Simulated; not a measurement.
# Structure of CdPS₃

CdPS₃, trigonal, space group R3̄ (No. 148); a = 6.201 Å and c = 19.243 Å. Cell and atoms were relaxed with PBE with D4 dispersion.

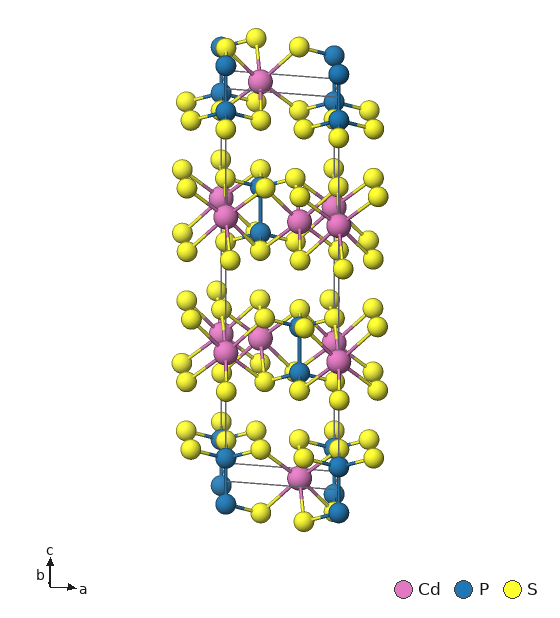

The frame is the conventional cell. Atoms beyond the cell are drawn where they complete the neighbours of those inside.

## Questions

1. How many S atoms surround each Cd, and how are they arranged?
2. How many P or S atoms surround each P, and how are they arranged?
3. And seen from S: to which atoms is it bound?

## Answers

1. Six S, at the corners of a distorted octahedron, 2.70–2.75 Å away.
2. Three S and one P, at the corners of a distorted tetrahedron, three at 2.04 Å and one at 2.25 Å.
3. To two Cd and one P.

Cost of the run (cell relaxation, PBE+D4, CdPS3, 10 atoms, k-mesh 6×6×6, cutoff 420 eV): 93 s of wall time on 4 threads of Arm Neoverse V1, shared host.
